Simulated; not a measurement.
# A hop: V_O in AlBO₃

An O vacancy in AlBO₃ (R3̄c), in a supercell of 80 atoms with charge +2. A path for an O atom between two relaxed sites was found by the nudged elastic band method with three images, the highest of which climbs to the saddle (PBEsol). Points are images; the line only guides the eye.

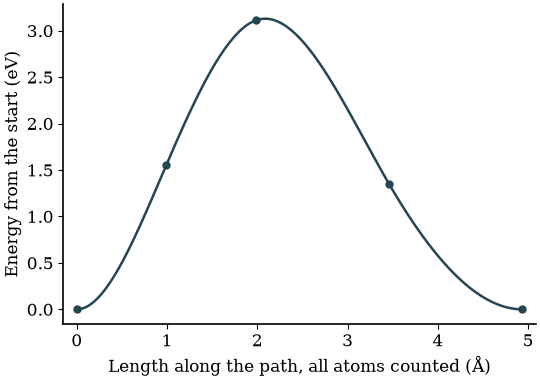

The barrier is 3.11 eV, the same both ways to within 0.01 eV. At the highest image the moving O atom is 1.58 Å from its nearest neighbour, a B atom, against 1.39 Å at the start. With an assumed attempt frequency of 10¹³ per second, that means practically no hops at 600 K. No image-charge correction is applied; it largely cancels along a path at fixed charge. The host's structure is taken as given; whether AlBO₃ has it at room conditions isn't tested.

Values given without a source come from calculations.

Cost of the run (nudged elastic band, PBEsol, Al16B16O47, 79 atoms, charge +2, k-mesh 1×1×1, cutoff 420 eV): 22 s of wall time on 1 × NVIDIA GB200 (shared by up to 2 runs) with 32 threads of Arm Neoverse V2, shared host.
